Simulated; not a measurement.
# Mo2C (Pbcn): phonon-mediated transition temperature

Wanted: λ, ω_log and Tc of Mo2C (Pbcn). The cell shown first is a relaxed one, from steps not shown here.

Program: an electronic-structure code. Level of theory: DFT PBEsol, scalar-relativistic, plane waves, PAW; PAW set soft_1. Results are calculated unless marked as measured.

**Measured values to reproduce.**

“Nodeless superconductivity and topological nodal states in molybdenum carbide” (2024, arxiv:2409.02380) reports for Mo2C, by magnetic susceptibility (commercial 99.5% loose powder): superconducting transition temperature (superconducting transition from magnetization) 3.2 K.

## (1) The cell after earlier relaxation steps

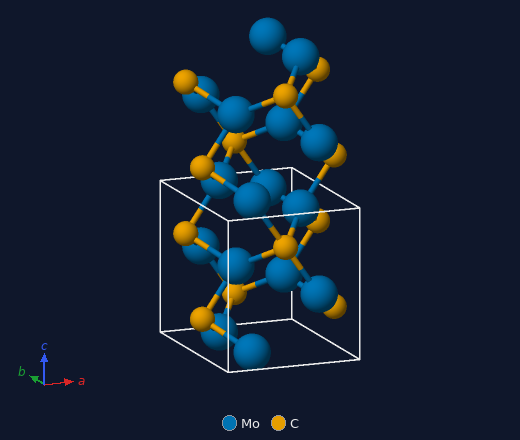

The cell as given, slightly off an axis (molybdenum blue, carbon orange). 1×1×2 cells are drawn. Some periodic images of atoms are drawn too.

## (2) Resistivity: q 2×1×2, k 6×4×4, scattering 8×8×8

The run that gives the couplings also evaluates McMillan's and Allen and Dynes's formulas and, where asked, the Eliashberg equations, over a range of μ*.

File input.yaml:

```yaml
crystal:
  lattice:
    - [4.7141610573, 0.0, 0.0]
    - [0.0, 5.9980010731, 0.0]
    - [0.0, 0.0, 5.17549571]
  atoms:
    - { symbol: Mo, position: [0.2457411574, 0.1224015411, 0.0796732687] }
    - { symbol: Mo, position: [0.2542588426, 0.3775984589, 0.5796732687] }
    - { symbol: Mo, position: [0.7457411574, 0.3775984589, 0.9203267313] }
    - { symbol: Mo, position: [0.7542588426, 0.1224015411, 0.4203267313] }
    - { symbol: Mo, position: [0.7542588426, 0.8775984589, 0.9203267313] }
    - { symbol: Mo, position: [0.7457411574, 0.6224015411, 0.4203267313] }
    - { symbol: Mo, position: [0.2542588426, 0.6224015411, 0.0796732687] }
    - { symbol: Mo, position: [0.2457411574, 0.8775984589, 0.5796732687] }
    - { symbol: C, position: [0.0, 0.377257054, 0.25] }
    - { symbol: C, position: [0.5, 0.122742946, 0.75] }
    - { symbol: C, position: [0.0, 0.622742946, 0.75] }
    - { symbol: C, position: [0.5, 0.877257054, 0.25] }
kpoints:
  mp_grid: { grid: [6, 4, 4] }
hamiltonian:
  xc: pbesol
  pseudopotentials: { kind: paw, paw: { folder: soft_1 }, xc_functional: pbe }
scf:
  occupations: { method: methfessel_paxton, width: 0.2 }
output:
  eigenvalues: true
phonons:
  method: dfpt
  qmesh: [2, 1, 2]
  temperatures: { t_max: 1000, t_step: 50 }
  qpath:
    path:
      - [[0.0, 0.0, 0.0], [0.5, 0.0, 0.0], [0.5, 0.5, 0.0], [0.0, 0.5, 0.0], [0.0, 0.0, 0.0], [0.0, 0.0, 0.5], [0.5, 0.0, 0.5], [0.5, 0.5, 0.5], [0.0, 0.5, 0.5], [0.0, 0.0, 0.5]]
      - [[0.5, 0.0, 0.0], [0.5, 0.0, 0.5]]
    npoints: 6
  electrical_resistivity:
    mesh: [8, 8, 8]
    temperatures: [20.0, 50.0, 80.0, 100.0, 150.0, 200.0, 273.0, 300.0, 400.0, 500.0, 600.0, 800.0]
  superconductivity: { mesh: [8, 8, 8] }
```

Started as:

```console
$ dft run input.yaml --threads 16 --pin off --max-ram 92160MiB --backend cuda --events-out ev --progress --plain --runs-dir out --max-vram 78GiB
```

Numbers of over 12 decimals in the logs are rounded to 6 here.

What it wrote:

```text
Engine: dft, aarch64-unknown-linux-gnu
Pseudopotentials: kind: paw
Pseudopotential: Mo, paw, valence charge 14, recommended cutoff 420 eV (normal), soft_1/Mo.paw
Pseudopotential: C, paw, valence charge 4, recommended cutoff 420 eV (normal), soft_1/C.paw
Functional definition: PBEsol
  exchange = pbesol_x
  correlation = pbesol_c
concurrent solve slots: 12 of 16 are kept, ahead of what memory takes: no pass of the eigensolver takes more rounds on 12
[...]
Crystal: 12 atoms, lattice volume = 146.340 Å³
Basis set: ecut = 420 eV, 2851 PW (Γ), exchange–correlation on 64×96×72 points (8 copies of the dense FFT grid, shifted against one another)
Bands: 77, of which v1, the nominal top of the filled ones, is band 64 counted from 1 (63 counted from 0)
Symmetry: 8 space group operations
k-points: 36 of 96
Non-local potential: Mo, projectors of the file, l = 0: 3, l = 1: 2, l = 2: 2, l = 3: 1
Non-local potential: C, projectors of the file, l = 0: 2, l = 1: 2, l = 2: 1
PAW form: soft (Blöchl's): semilocal exchange-correlation on the pseudo side does not see the compensation charge
PAW frozen core: Mo, regenerated for the run's functional, and the local potential with it (the file was generated under x = pbe(κ = 0.804, μ = 0.219515), c = pbe(β = 0.066725))
PAW frozen core: C, regenerated for the run's functional, and the local potential with it (the file was generated under x = pbe(κ = 0.804, μ = 0.219515), c = pbe(β = 0.066725))
PAW one-centre angular grid: Mo, 590 points (default); XC on 64 Gauss nodes
PAW one-centre angular grid: C, 110 points (default); XC on 64 Gauss nodes
Initial density: superposition of atomic densities (chi_scale 0.1, normalization cell, long waves kept (reshape's long-wave potential 0.00 eV rms))
Initial wavefunctions: pseudopotential atomic-orbital guess
[...]
Functional: x = pbesol(κ = 0.804, μ = 0.123457), c = pbesol(β = 0.046)
SCF iter   1: F=—  HF=-40183.497502 eV  |F-HF|=—  |Δ(HF+E_count)|=         —  Δρ=1.61e-1  dr2=5.25e1  ethr=3.10e-3  ⟨swp⟩=4.8  Hψ=9418  notcnv=0
preconditioner: auto → Kerker (q_TF=auto, 2.668 Å⁻¹)  [metal: Δε(μ)=0.031 eV  Ē_g=7.378 eV  σ=0.200 eV  W_gap=0.13  n_scr=44 (ndim 8)  ℏωp=24.6 eV  f_vac=0.000  D(μ)=6.60/eV (n_scr^D=56)]
SCF iter   2: F=—  HF=-40171.544911 eV  |F-HF|=—  |Δ(HF+E_count)|=    1.20e1  S|Δr|=    0.00e0  Δρ=6.87e-2  dr2=8.97e0  ethr=3.10e-3  ⟨swp⟩=2.9  Hψ=5611  notcnv=0  defer=99
[...]
SCF iter  11: F=-40169.108490 eV  HF=-40169.108490 eV  |F-HF|=0.00e0  |Δ(HF+E_count)|=  1.46e-11  S|Δr|=    0.00e0  Δρ=2.78e-8  dr2=1.20e-12  ethr=1.00e-12  ⟨swp⟩=12.2  Hψ=12586  notcnv=0
SCF 1 converged in 11 iterations: F = -40169.108490 eV  dr2 = 1.20e-12
  greatest PAW one-centre occupation: 0.999 electrons in one spin orbital (limit 2), on the Mo atom at site 7 (counted from 0), in its partial waves of l = 0
phonons: the bands overlap, so this run is a metal and interpolates without the dipole-dipole term. If the crystal is really an insulator or semiconductor, its LO-TO splitting is missing
[...]
concurrent solve slots: 12 of 16 are kept, ahead of what memory takes: no pass of the eigensolver takes more rounds on 12
[...]
NSCF: frozen V_eff on 36 k-points
concurrent solve slots: 12 of 16 are kept, ahead of what memory takes: no pass of the eigensolver takes more rounds on 12
[...]
NSCF: frozen V_eff on 36 k-points
[...]
DFPT response loops at q = (0, 0, 0) (fractional): preconditioner auto → Kerker (q_TF=auto, 2.668 Å⁻¹) (partly filled bands, converged f_vac=0.000); β = 1.00, the filter's whole step (`scf.mixing.beta` (0.50) is not read by the response loops under this deck's `scf.mixing.preconditioner`; to damp them name `kerker` or `kerker_dos`, under which they read `scf.mixing.beta`, and type it under 1.00, their step now; both keys bind the ground state too); Anderson in place of MSR1; while a model of the screening serves, it and β = 1 on shorter waves in the place of filter and β
concurrent solve slots: 12 of 16 are kept, ahead of what memory takes: no pass of the eigensolver takes more rounds on 12
[...]
NSCF: frozen V_eff on 36 k-points
[...]
DFPT response loops at q = (0, 0, -0.5) (fractional): mixed as the last ones told, above
[...]
SCF 2 converged in 11 iterations: F = -40169.108490 eV  dr2 = 1.24e-12
[...]
SCF converged after 11 iterations
[...]
mean free path at 80 K (of a tensor a third of its trace): 36.6 nm by what each carries, 30.6 by the Fermi surface alone
  Hall coefficient in a weak field at 80 K (a third of the trace): -1.849e-10 m³/C (how far it moves between the two finest meshes is not known); by each state's relaxation time: -1.833e-10 m³/C; by a constant relaxation time: -1.798e-10 m³/C
  mean free path at 100 K (of a tensor a third of its trace): 21.2 nm by what each carries, 18.3 by the Fermi surface alone
  Hall coefficient in a weak field at 100 K (a third of the trace): -1.793e-10 m³/C (how far it moves between the two finest meshes is not known); by each state's relaxation time: -1.770e-10 m³/C; by a constant relaxation time: -1.809e-10 m³/C
  mean free path at 150 K (of a tensor a third of its trace): 9.88 nm by what each carries, 8.87 by the Fermi surface alone
  Hall coefficient in a weak field at 150 K (a third of the trace): -1.737e-10 m³/C (how far it moves between the two finest meshes is not known); by each state's relaxation time: -1.707e-10 m³/C; by a constant relaxation time: -1.834e-10 m³/C
  mean free path at 200 K (of a tensor a third of its trace): 6.44 nm by what each carries, 5.86 by the Fermi surface alone
  Hall coefficient in a weak field at 200 K (a third of the trace): -1.726e-10 m³/C (how far it moves between the two finest meshes is not known); by each state's relaxation time: -1.696e-10 m³/C; by a constant relaxation time: -1.854e-10 m³/C
  mean free path at 273 K (of a tensor a third of its trace): 4.28 nm by what each carries, 3.92 by the Fermi surface alone
  Hall coefficient in a weak field at 273 K (a third of the trace): -1.724e-10 m³/C (how far it moves between the two finest meshes is not known); by each state's relaxation time: -1.696e-10 m³/C; by a constant relaxation time: -1.876e-10 m³/C
  mean free path at 300 K (of a tensor a third of its trace): 3.82 nm by what each carries, 3.49 by the Fermi surface alone
  Hall coefficient in a weak field at 300 K (a third of the trace): -1.724e-10 m³/C (how far it moves between the two finest meshes is not known); by each state's relaxation time: -1.697e-10 m³/C; by a constant relaxation time: -1.882e-10 m³/C
  mean free path at 400 K (of a tensor a third of its trace): 2.73 nm by what each carries, 2.50 by the Fermi surface alone
  Hall coefficient in a weak field at 400 K (a third of the trace): -1.732e-10 m³/C (how far it moves between the two finest meshes is not known); by each state's relaxation time: -1.706e-10 m³/C; by a constant relaxation time: -1.903e-10 m³/C
  mean free path at 500 K (of a tensor a third of its trace): 2.14 nm by what each carries, 1.95 by the Fermi surface alone
  Hall coefficient in a weak field at 500 K (a third of the trace): -1.747e-10 m³/C (how far it moves between the two finest meshes is not known); by each state's relaxation time: -1.722e-10 m³/C; by a constant relaxation time: -1.919e-10 m³/C
  mean free path at 600 K (of a tensor a third of its trace): 1.76 nm by what each carries, 1.61 by the Fermi surface alone
  Hall coefficient in a weak field at 600 K (a third of the trace): -1.764e-10 m³/C (how far it moves between the two finest meshes is not known); by each state's relaxation time: -1.739e-10 m³/C; by a constant relaxation time: -1.933e-10 m³/C
  mean free path at 800 K (of a tensor a third of its trace): 1.30 nm by what each carries, 1.19 by the Fermi surface alone
  Hall coefficient in a weak field at 800 K (a third of the trace): -1.797e-10 m³/C (how far it moves between the two finest meshes is not known); by each state's relaxation time: -1.774e-10 m³/C; by a constant relaxation time: -1.953e-10 m³/C
  the resistivity times a path that all electrons share, by the Fermi surface of the deck's mesh alone (a third of the trace): 1.093e-15 Ω·m²
  not converged in the mesh (λ; λ_tr; the resistivity at 20 K by 37.90 %; the resistivity at 50 K by 19.83 %; the resistivity at 80 K by 19.29 %; the resistivity at 100 K by 19.05 %; the resistivity at 150 K by 18.66 %; the resistivity at 200 K by 18.30 %; the resistivity at 273 K by 17.72 %; the resistivity at 300 K by 17.51 %; the resistivity at 400 K by 16.82 %; the resistivity at 500 K by 16.32 %; the resistivity [...]
  vibrations of 4 cells: unjudged by the run; compare a larger repeat
  the changes of the potential over all sites missed a rigid shift's by 0.00 % (the site terms' by 0.02 %)
  between the force constants' wavevectors the phonons are obtained by Fourier interpolation alone: along a vector of fewer than three repeats the shortest translation of the supercell is 5.998 Å, and under 7.500 Å the phonon self-energy is left out by default: enlarge phonons.supercell (under dfpt, phonons.qmesh)
--- Superconductivity: potentials and phonons of a 2×1×2 supercell ---
           mesh         λ    ħω_log (meV)  μ* declared at (meV)
          8×8×8    0.6155          23.511               33.928
          4×4×4    0.4875          23.417               33.729
  λ by the species' shares of the modes' patterns: Mo 0.5364, C 0.0791
  with the Fermi level up to 88.4 meV (the hardest mode) off, states and modes as they are: density of states 2.8243 to 3.7870 /eV of one spin and cell, λ 0.5327 to 0.7386
  transition temperature on the deck's mesh (K), isotropic and anisotropic, restricted to the Fermi surface (FSR) and over the full bandwidth (FBW), and the last with the density of states resolved in a narrower window:
        μ*   McMillan   Allen–Dynes      iso. FSR      iso. FBW    aniso. FSR    aniso. FBW  narrow window
      0.08      8.160         8.471         7.717         7.755         7.910         7.933          7.941
      0.10      6.731         6.961         6.224         6.252         6.412         6.429          6.431
      0.12      5.421         5.590         4.918         4.939         5.098         5.112          5.109
      0.13      4.816         4.959         4.334         4.353         4.509         4.523          4.517
      0.14      4.245         4.366         3.796         3.813         3.966         3.979          3.970
      0.16      3.212         3.296         2.852         2.867         3.009         3.023          3.010
      0.20      1.604         1.640         1.459         1.472         1.585         1.599          1.581
  isotope coefficients −∂ln Tc/∂ln M under μ* = 0.13, the force constants as they are, of the isotropic transitions restricted to the Fermi surface and over the full bandwidth: Mo 0.413 and 0.416, C -0.023 and -0.023
  gaps at the Fermi level over the full bandwidth under μ* = 0.1, 1.607 K: 0.676 to 1.218 meV
  gaps at the Fermi level over the full bandwidth under μ* = 0.13, 1.131 K: 0.442 to 0.866 meV
  gaps at the Fermi level over the full bandwidth under μ* = 0.16, 0.756 K: 0.270 to 0.586 meV
  not converged in the mesh (λ, the transition temperature): between neighbouring meshes, the two finest first, λ moves by 20.80 % and the anisotropic transition temperature over the full bandwidth at μ* = 0.13 by 62.08 %; converged means that the two finest part by at most 2.00 % and 5.00 %
  vibrations of 4 cells: unjudged by the run; compare a larger repeat
  the changes of the potential over all sites missed a rigid shift's by 0.00 % (the site terms' by 0.02 %)
  between the force constants' wavevectors the phonons are obtained by Fourier interpolation alone: along a vector of fewer than three repeats the shortest translation of the supercell is 5.998 Å, and under 7.500 Å the phonon self-energy is left out by default: enlarge phonons.supercell (under dfpt, phonons.qmesh)
```

The job ended after 2.2 min (1 × NVIDIA GB200 with 16 threads of Arm Neoverse V2, shared host; peak memory 5 GiB; 24 min of CPU time).

Numbers from this step:

* volume per atom: 12.19 Å³/atom
* metallic on mesh: yes
* gap on the k-mesh: 0 eV
* zero point energy: 0.7644 eV/cell
* share of imaginary modes: 0
* highest frequency on the path or at a solved wavevector: 713.2 cm⁻¹
* Debye temperature (second moment): 765 K
* resistivity at 300 K: 31.14 μΩ cm, mean of the axes
* coupling constant λ: 0.6155
* density of states at the Fermi level: 3.166 states/eV a spin and cell
* log mean phonon energy ħω_log: 23.51 meV
* transport coupling constant λ_tr: 0.6144, 0.6149, 0.6194 (xx, yy, zz)
* Drude plasma energy: 4.858, 4.075, 5.002 eV (xx, yy, zz)
* resistivity times mean free path: 9.753, 14.29, 8.732 × 10⁻¹⁶ Ω m² (xx, yy, zz)
* second-moment phonon energy ħω₂: 33.93 meV

Transition temperatures:

```csv
μ*,McMillan Tc (K),Allen–Dynes Tc (K),isotropic Fermi-surface Tc (K),isotropic full bandwidth Tc (K),anisotropic Fermi-surface Tc (K),anisotropic full bandwidth Tc (K),anisotropic narrow window Tc (K)
0.08,8.16,8.47,7.72,7.75,7.91,7.93,7.94
0.1,6.73,6.96,6.22,6.25,6.41,6.43,6.43
0.12,5.42,5.59,4.92,4.94,5.1,5.11,5.11
0.13,4.82,4.96,4.33,4.35,4.51,4.52,4.52
0.14,4.25,4.37,3.8,3.81,3.97,3.98,3.97
0.16,3.21,3.3,2.85,2.87,3.01,3.02,3.01
0.2,1.6,1.64,1.46,1.47,1.58,1.6,1.58
```

## (3) Resistivity: q 2×2×2, k 6×4×6, scattering 8×8×8

The next rung changes the q mesh, which sets the reach of the force constants and couplings; the k mesh of the density and its response; the phonon self-energy between the q points, now taken in.

input.yaml, as its differences from that of step 2:

```diff
@@ -19,3 +19,3 @@
 kpoints:
-  mp_grid: { grid: [6, 4, 4] }
+  mp_grid: { grid: [6, 4, 6] }
 hamiltonian:
@@ -29,3 +29,3 @@
   method: dfpt
-  qmesh: [2, 1, 2]
+  qmesh: [2, 2, 2]
   temperatures: { t_max: 1000, t_step: 50 }
```

What it wrote:

```text
Warning: phonons: the dynamical matrix that this run interpolates holds no multipole term above the dipole-dipole one, and a site of this crystal is no centre of inversion, so its interpolated transverse optical and acoustic branches and sound speeds can stay off near Gamma, and the density of states and the thermodynamics with them. What a run solves at a wave vector of phonons.qpoints, Gamma apart, where the deck admits one, is free of this, and under fd what a larger phonons.supercell samples
[...]
Crystal: 12 atoms, lattice volume = 146.340 Å³
Basis set: ecut = 420 eV, 2851 PW (Γ), exchange–correlation on 64×96×72 points (8 copies of the dense FFT grid, shifted against one another)
Bands: 77, of which v1, the nominal top of the filled ones, is band 64 counted from 1 (63 counted from 0)
Symmetry: 8 space group operations
k-points: 48 of 144
[...]
SCF iter   1: F=—  HF=-40183.491344 eV  |F-HF|=—  |Δ(HF+E_count)|=         —  Δρ=1.61e-1  dr2=5.24e1  ethr=3.10e-3  ⟨swp⟩=5.0  Hψ=11484  notcnv=0
[...]
SCF iter   2: F=—  HF=-40171.535301 eV  |F-HF|=—  |Δ(HF+E_count)|=    1.20e1  S|Δr|=    0.00e0  Δρ=6.91e-2  dr2=9.11e0  ethr=3.10e-3  ⟨swp⟩=2.9  Hψ=7590  notcnv=0  defer=48
[...]
SCF iter  10: F=-40169.112539 eV  HF=-40169.112539 eV  |F-HF|=0.00e0  |Δ(HF+E_count)|=  1.09e-10  S|Δr|=    0.00e0  Δρ=8.07e-8  dr2=9.88e-12  ethr=1.00e-12  ⟨swp⟩=11.3  Hψ=18656  notcnv=0
SCF 1 converged in 10 iterations: F = -40169.112539 eV  dr2 = 9.88e-12
[...]
iter 1 solved again at ethr=4.91e-8 eV; its pass at ethr=3.10e-3 eV (dr2=6.28e-5 eV) is discarded
SCF iter   1: F=—  HF=-40169.111979 eV  |F-HF|=—  |Δ(HF+E_count)|=         —  Δρ=8.99e-7  dr2=1.08e-9  ethr=4.91e-8  ⟨swp⟩=4.0  Hψ=23329  notcnv=0
eigensolver tolerance schedule: the retry pair's looser diagonalisation over-reported the residual by 58337.97 of it (diagonalisation noise at 12.07 of the residual, at the tolerance the schedule requests for it); recorded, not acted on — ethr = c·dr2/N_el stays at c = 1.0e-1
[...]
SCF iter   2: F=—  HF=-40169.112539 eV  |F-HF|=—  |Δ(HF+E_count)|=   5.61e-4  S|Δr|=    0.00e0  Δρ=5.35e-7  dr2=4.13e-10  ethr=1.00e-12  ⟨swp⟩=3.9  Hψ=10165  notcnv=0
[...]
SCF 2 converged in 4 iterations: F = -40169.112539 eV  dr2 = 1.49e-12
[...]
SCF 3 converged in 11 iterations: F = -40169.112539 eV  dr2 = 6.12e-13
[...]
SCF converged after 10 iterations
[...]
vibrations of 8 cells: unjudged by the run; compare a larger repeat
[...]
at the force constants' own smearing the fine mesh and the k-points of their solves give squared frequencies that differ by 6.3 % of the larger at the most, at (0, 0, 0)
--- Superconductivity: potentials and phonons of a 2×2×2 supercell ---
           mesh         λ    ħω_log (meV)  μ* declared at (meV)
          8×8×8    0.5925          24.266               34.553
          4×4×4    0.4675          24.208               34.410
  λ by the species' shares of the modes' patterns: Mo 0.5140, C 0.0785
[...]
0.08      7.614         7.886         7.182         7.218         7.380         7.400          7.408
      0.10      6.199         6.398         5.717         5.744         5.909         5.924          5.926
      0.12      4.916         5.059         4.449         4.469         4.630         4.643          4.640
      0.13      4.327         4.448         3.886         3.904         4.063         4.075          4.069
      0.14      3.777         3.877         3.372         3.388         3.542         3.554          3.545
      0.16      2.792         2.860         2.479         2.493         2.634         2.647          2.634
      0.20      1.306         1.333         1.197         1.209         1.317         1.330          1.313
[...]
vibrations of 8 cells: unjudged by the run; compare a larger repeat
[...]
```

The job ended after 3.9 min (1 × NVIDIA GB200 with 16 threads; peak memory 6.4 GiB).

This step gave:

```yaml
zero_point_energy: 0.7675 eV/cell
highest_frequency_on_the_path_or_at_a_solved_wavevector: 716.4 cm⁻¹
debye_temperature_second_moment: 766 K
resistivity_at_300_k: 29.91 μΩ cm, mean of the axes
coupling_constant_lambda: 0.5925
log_mean_phonon_energy_omega_log: 24.27 meV
transport_coupling_constant_lambda_tr: 0.5946, 0.5907, 0.5991 (xx, yy, zz)
drude_plasma_energy: 4.856, 4.073, 4.997 eV (xx, yy, zz)
resistivity_times_mean_free_path: 9.757, 14.29, 8.744 × 10⁻¹⁶ Ω m² (xx, yy, zz)
second_moment_phonon_energy_omega: 34.55 meV
```

Transition temperatures:

```csv
μ*,McMillan Tc (K),Allen–Dynes Tc (K),isotropic Fermi-surface Tc (K),isotropic full bandwidth Tc (K),anisotropic Fermi-surface Tc (K),anisotropic full bandwidth Tc (K),anisotropic narrow window Tc (K)
0.08,7.61,7.89,7.18,7.22,7.38,7.4,7.41
0.1,6.2,6.4,5.72,5.74,5.91,5.92,5.93
0.12,4.92,5.06,4.45,4.47,4.63,4.64,4.64
0.13,4.33,4.45,3.89,3.9,4.06,4.07,4.07
0.14,3.78,3.88,3.37,3.39,3.54,3.55,3.55
0.16,2.79,2.86,2.48,2.49,2.63,2.65,2.63
0.2,1.31,1.33,1.2,1.21,1.32,1.33,1.31
```

Between step 2 and this run (k-mesh 6×4×6 and q mesh 2×2×2) the value for the coupling constant λ moves from 0.616 to 0.593 (-4 %).

[end of part 1 of 2]

[Logs are printed without paths, hosts, clocks, repeated set-up lines and the standing remarks that a program may print on its own settings, such as how far it seeks lower states.]

[Hosts, paths, dates, database ids (printed as entryN), source tags and the programs' standing remarks are cut or masked in the printed files.]
